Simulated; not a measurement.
# C (Fd-3m, 2 atoms in the cell): phonons and vibrational spectra

Aim: the vibrations of C (Fd-3m, 2 atoms in the cell), their spectra, and whether the structure is stable.

Calculated with an electronic-structure code; DFT PBE, scalar-relativistic, plane waves, PAW.

**What experiment says.**

“Fermi level pinning by defects can explain the large reported carbon 1s binding energy variations in diamond” (2019, arxiv:1902.02958) quotes from earlier work for C, diamond (bulk crystal): lattice constant a (cubic lattice constant, experimental literature value) 3.5669 Å [literature value used as input for the calculation cells; temperature not stated].

“Damage-free highly efficient plasma-assisted polishing of a 20-mm square large mosaic single crystal diamond substrate” (2020, pmc:7655941) reports for C, diamond, by confocal micro-Raman, 532 nm excitation (mosaic (100) single crystal grown by microwave plasma CVD with nitrogen addition, plasma-assisted polished area): Raman mode (first-order diamond Raman line (zone-centre optical phonon), average …) 1332.9 cm⁻¹ [average over several points on polished mosaic CVD crystal; slightly shifted and …].

Report form: the programs' logs are mostly left out.

**1. Set-up**

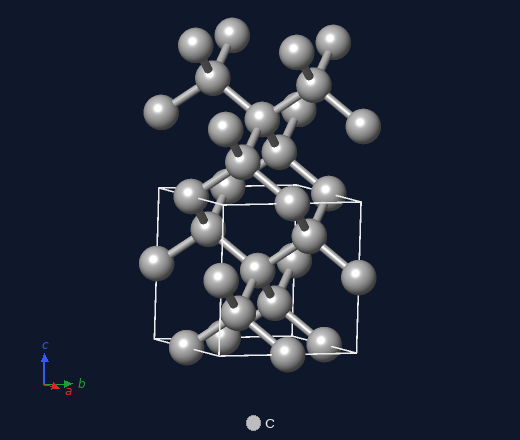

The starting structure, seen slightly off an axis (carbon light grey). 1×1×2 cells are drawn. This picture shows the conventional cell, with its axes. Some periodic images of atoms are drawn too.

**2. Bringing the structure to rest**

The cell and atoms are relaxed, since residual forces and stress would shift the frequencies.

Input file input.yaml:

```yaml
crystal:
  lattice:
    - [0.0, 1.78337, 1.78337]
    - [1.78337, 0.0, 1.78337]
    - [1.78337, 1.78337, 0.0]
  atoms:
    - { symbol: C, position: [0.0, 0.0, 0.0] }
    - { symbol: C, position: [0.25, 0.25, 0.25] }
kpoints:
  mp_grid: { grid: [10, 10, 10] }
hamiltonian:
  xc: pbe
scf:
  occupations: { method: gaussian, width: 0.02 }
output:
  forces: true
  stress: true
  eigenvalues: true
relax:
  adjacent_minimum: "off"
  f_tol: 0.005
  max_steps: 80
  cell: { stress_tol: 0.05 }
```

Run with:

```sh
$ dft run input.yaml --threads 4 --pin off --max-ram 8192MiB --backend cpu --events-out ev --progress --plain --runs-dir out
```

Elapsed: 2.1 s, on 4 threads of Intel Xeon at 2.50GHz (Skylake/Cascade Lake), shared host; peak memory 0.29 GiB; 4.8 s of CPU time.

Relaxation path:

| step | energy less that of the first step (eV) | largest force component (eV/Å) | pressure (GPa) | volume (Å³) |
| --- | --- | --- | --- | --- |
| 1 | 0.0000 | 0.0000 | 1.76 | 11.34 |
| 2 | 0.0000 | 0.0000 | 0.68 | 11.37 |
| 3 | 0.0000 | 0.0000 | 0.00 | 11.39 |
| 4* | -0.0003 | 0.0000 | 0.04 | 11.39 |

Relaxation steps marked * repeat the geometry before them on a plane-wave basis chosen anew for their cell, so energy and pressure can jump there.

The run keeps the 48 symmetry operations that it works with, so distortions that break them were not tested.

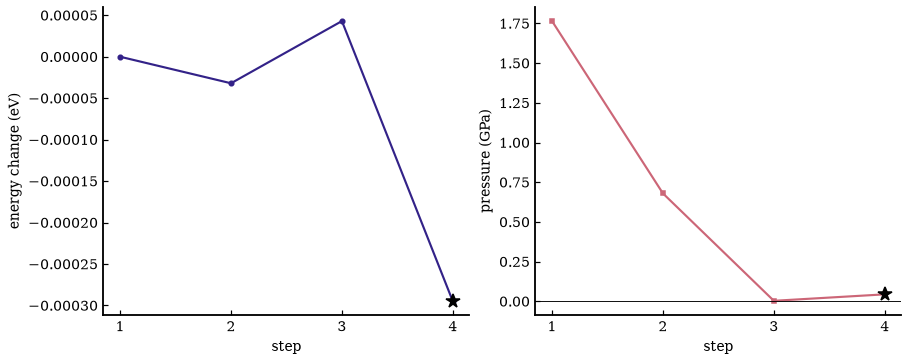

Energy and pressure along the relaxation. Stars mark steps on a basis chosen anew.

| conventional cell, symmetrised | before | after | change |
| --- | --- | --- | --- |
| a (Å) | 3.567 | 3.571 | +0.1 % |
| b (Å) | 3.567 | 3.571 | +0.1 % |
| c (Å) | 3.567 | 3.571 | +0.1 % |
| volume (Å³/atom) | 5.67 | 5.69 | +0.4 % |

The relaxed structure:

```cif
data_structure
_symmetry_space_group_name_H-M 'P 1'
_symmetry_Int_Tables_number 1
_cell_length_a 2.5254
_cell_length_b 2.5254
_cell_length_c 2.5254
_cell_angle_alpha 60.000
_cell_angle_beta 60.000
_cell_angle_gamma 60.000
_cell_volume 11.39
loop_
_atom_site_label
_atom_site_type_symbol
_atom_site_fract_x
_atom_site_fract_y
_atom_site_fract_z
_atom_site_occupancy
C1 C 0.00000 0.00000 0.00000 1
C2 C 0.25000 0.25000 0.25000 1
```

Numbers from this step:

```yaml
pressure: 0.04397 GPa
gap_on_the_k_mesh: 4.169 eV
volume_per_atom: 5.694 Å³
direct_gap_on_mesh: 5.583 eV
```

In this step the volume went from 5.67 to 5.69 Å³/atom.

**3. Tight relaxation**

Phonons need a cell at rest on their own settings, so the relaxation is repeated with tight tolerances on forces and stress on the k mesh and occupations of the first response run.

input.yaml, the sections that differ from step 2:

```yaml
crystal:
  lattice:
    - [0.0, 1.785713277, 1.785713277]
    - [1.785713277, 0.0, 1.785713277]
    - [1.785713277, 1.785713277, 0.0]
  atoms:
    - { symbol: C, position: [0.0, 0.0, 0.0] }
    - { symbol: C, position: [0.25, 0.25, 0.25] }
scf:
  occupations: { method: fixed }
relax:
  adjacent_minimum: "off"
  f_tol: 0.001
  max_steps: 60
  cell: { stress_tol: 0.01 }
# kpoints, hamiltonian, output: as in step 2
```

The job ended after 1.6 s (4 threads; peak memory 0.28 GiB; 3.7 s of CPU time).

Little changed from the start: no atom moved by 0.005 Å and no cell edge by 0.1 %.

This step gave:

```
pressure        : 9.40e-6 GPa
volume per atom : 5.695 Å³
```

The forces vanish by symmetry and the pressure is 0.000 GPa, within the tolerances set. The cell now holds 5.69 Å³/atom.

**4. Linear response at the zone centre**

The zone centre is the only wavevector solved here; it holds the modes that light can see, as far as symmetry allows. The response to a homogeneous field gives the Born charges and the dielectric tensor.

input.yaml, the sections that differ from step 3:

```yaml
crystal:
  lattice:
    - [0.0, 1.7857733055, 1.7857733055]
    - [1.7857733055, 0.0, 1.7857733055]
    - [1.7857733055, 1.7857733055, 0.0]
  atoms:
    - { symbol: C, position: [0.0, 0.0, 0.0] }
    - { symbol: C, position: [0.25, 0.25, 0.25] }
output:
  eigenvalues: true
phonons:
  method: dfpt
  dielectric: true
  rigid_motions: translations
# kpoints, hamiltonian, scf: as in step 3
# relax: removed
```

It took 9.8 s on 4 threads; peak memory 0.41 GiB; 33 s of CPU time.

Numbers from this step:

```yaml
sum_rule_residual_before_enforcement: 2.63e-4 eV/Å²
miss_of_the_charge_sum_rule: 6.48e-4 e
estimated_error_of_the_dielectric_tensor: 0.01631
estimated_error_of_the_born_charges: 0.004486 e
point_group: m-3m
highest_optical_mode_at_the_zone_centre_no_lo_to_term: 1290 cm⁻¹
lowest_optical_zone_centre_mode: 1290 cm⁻¹
mean_high_frequency_dielectric_constant: 5.850
largest_born_charge_third_of_the_trace: 0 e
mean_static_dielectric_constant: 5.850
top_of_the_zone_centre_spectrum_with_the_field: 1290 cm⁻¹
```

Patterns of degenerate modes are one choice out of their space. Modes at Γ:

| mode | frequency (cm⁻¹) | symmetry |
| --- | --- | --- |
| 1 | 0.0 | acoustic |
| 2 | 0.0 | acoustic |
| 3 | 0.0 | acoustic |
| 4 | 1290.0 | T2g |
| 5 | 1290.0 | T2g |
| 6 | 1290.0 | T2g |

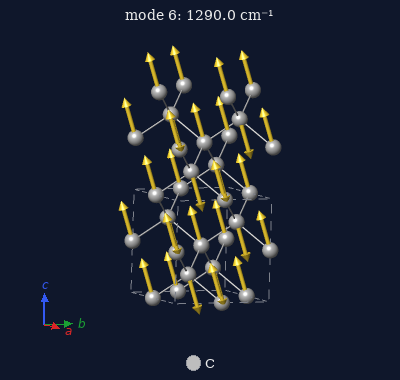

Displacement patterns of mode 6 at Γ; arrows are exaggerated. 1×1×2 conventional cells are drawn. Some periodic images of atoms are drawn too.

Optical modes at the zone centre, without and with the macroscopic field of the longitudinal modes; each column is sorted by frequency, so a row need not hold one and the same mode. Modes with and without the field, by row:

| rank among optical modes | no field (cm⁻¹) | q along (1, 0, 0) (cm⁻¹) |
| --- | --- | --- |
| 1 | 1290 | 1290 |
| 2 | 1290 | 1290 |
| 3 | 1290 | 1290 |

The Born charge (rows field, columns displacement) vanishes on all sites.

High-frequency dielectric tensor:

```
5.85 0.00 0.00
0.00 5.85 0.00
0.00 0.00 5.85
```

Static dielectric tensor (ions relaxed, fixed cell):

```
5.85 0.00 0.00
0.00 5.85 0.00
0.00 0.00 5.85
```

Before it was imposed, the acoustic sum rule was missed by 2.6e-4 eV/Å² and the charge sum rule by 6.5e-4 e. Small misses are needed for a sound result but don't prove that mesh and cutoff are converged. The lowest optical mode is real, 1290 cm⁻¹.

**5. Outcome**

```json
{
  "space group after relaxation (within 0.01 Å)": "Fd-3m",
  "volume per atom": "5.69 Å³",
  "gap on the k-mesh": "4.17 eV",
  "highest optical mode at the zone centre (no LO-TO term)": "1290 cm⁻¹",
  "top of the zone-centre spectrum with the field": "1290 cm⁻¹",
  "lowest optical zone-centre mode": "1290 cm⁻¹",
  "mean high-frequency dielectric constant": "5.85",
  "mean static dielectric constant": "5.85",
  "largest Born charge (third of the trace)": "0 e",
  "imaginary modes at Γ (the only wavevector solved)": "none"
}
```

The structure is stable against zone-centre distortions, since no mode there is imaginary; other wavevectors were not solved, so zone-boundary instabilities are untested. The optical modes at Γ form one degenerate level at 1290 cm⁻¹. No dispersion was computed. No mode is infrared active. The macroscopic field leaves the top of the zone-centre spectrum where it is. Lattice motion adds next to nothing to the dielectric constant. These are harmonic frequencies at zero temperature: anharmonic shifts, linewidths and thermal expansion are left out.

Calculation against experiment:

```
                                      quantity  measured        PBE, PAW
                        lattice constant a (Å)    3.5669  3.572 (+0.1 %)
Raman mode, first-order diamond Raman … (cm⁻¹)    1332.9   1290 (-3.2 %)
```

Measured values from arxiv:1902.02958 (2019) and pmc:7655941 (2020).

**Verdict.** The lattice constant a is off by +0.1 %: good agreement. The Raman mode is off by -3.2 %: fair agreement. The grades are ours: good and fair within 0.7 and 1.5 % for the lattice constant a and 3 and 7 % for the Raman mode. 1 further measured lines are left out: they lack a usable label, or no computed mode of their label or degeneracy could be paired (by label, or within 15 % without labels). For lattice constants and Raman mode the calculation has a static lattice, without zero-point motion or thermal expansion.

[Logs are printed without paths, hosts, clocks, repeated set-up lines and the standing remarks that a program may print on its own settings, such as how far it seeks lower states.]

[Hosts, paths, dates, database ids (printed as entryN), source tags and the programs' standing remarks are cut or masked in the printed files.]
